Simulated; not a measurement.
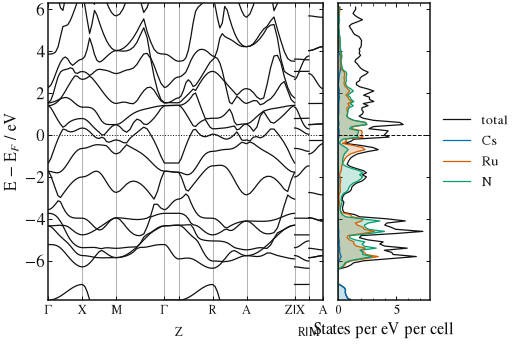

Band structure and density of states. Energies are counted from the Fermi level. The partial curves are projected on Löwdin-orthogonalised atomic shells; they sum to less than the total at higher energies, where shells without a projector contribute.

Which Bravais lattice do the labels of the path belong to?

Answer. A primitive tetragonal lattice: the path Γ–X–M–Γ–Z–R–A–Z|X–R|M–A runs through the special points of its Brillouin zone.

Structure: CsRuN2, space group P4mm (No. 99), 4 atoms in the cell.

Method: DFT PBE, scalar-relativistic, plane waves, PAW, no spin polarisation, 14×14×6 k mesh, 420 eV cutoff, Gaussian smearing of 0.1 eV.

Is there a gap at the Fermi level?

Answer. A metal: bands cross the Fermi level along this path.

Which levels at Z lie nearest to the Fermi level?

Answer. At Z the nearest levels lie 1.34 eV below and 1.42 eV above the Fermi level.

What is the density of states at the Fermi level?

Answer. The density of states at the Fermi level isn't well fixed here: it changes fast, and within 0.3 eV it runs from 1.1 to 4.4 per eV and cell.

The structure is an invented one, so it need not be a known or stable phase. The electron count is odd and the run has no spin polarisation, so a magnetic state may lie lower.

Timing: the PBE single point behind this (4 atoms in its input) took 3.1 min of wall time on one thread of Arm Neoverse N1, with a peak memory of 0.55 GiB. Launch command: `dft run input.yaml --threads 1 --pin off --max-ram 2560MiB --backend cpu --events-out ev --progress --plain --runs-dir out`. The host was shared with other jobs. The program was a development build.
